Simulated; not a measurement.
# ZrRu: crystal structure

ZrRu (space group Pm3̄m, No. 221); a = 3.232 Å. The picture shows the structure after relaxing cell and atoms with PBEsol.

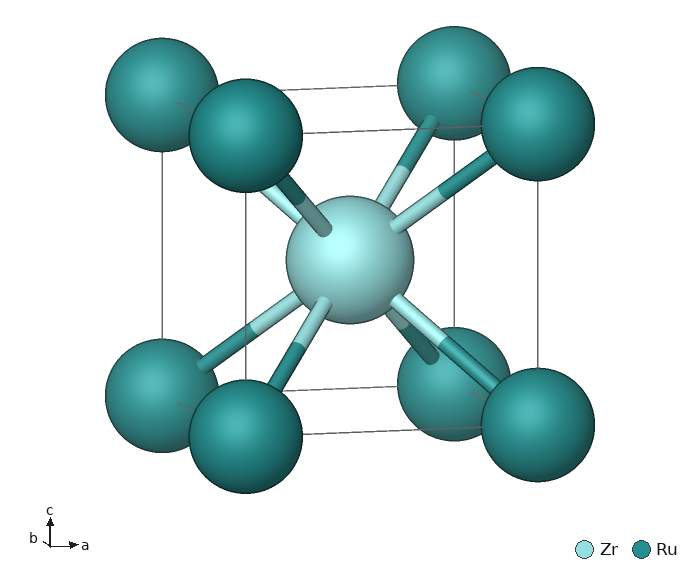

Thin lines mark the conventional cell.

Around each Zr lie eight Ru and six Zr, eight at 2.80 Å and six at 3.23 Å. Around each Ru lie eight Zr, at the corners of a regular cube, 2.80 Å away.

With 1 formula unit in a cell of 33.8 Å³ the density is 9.46 g/cm³.

Measured cost: 6.6 s on 4 threads of Arm Neoverse V1, shared host (cell relaxation, PBEsol, ZrRu, 2 atoms, k-mesh 16×16×16, cutoff 420 eV).
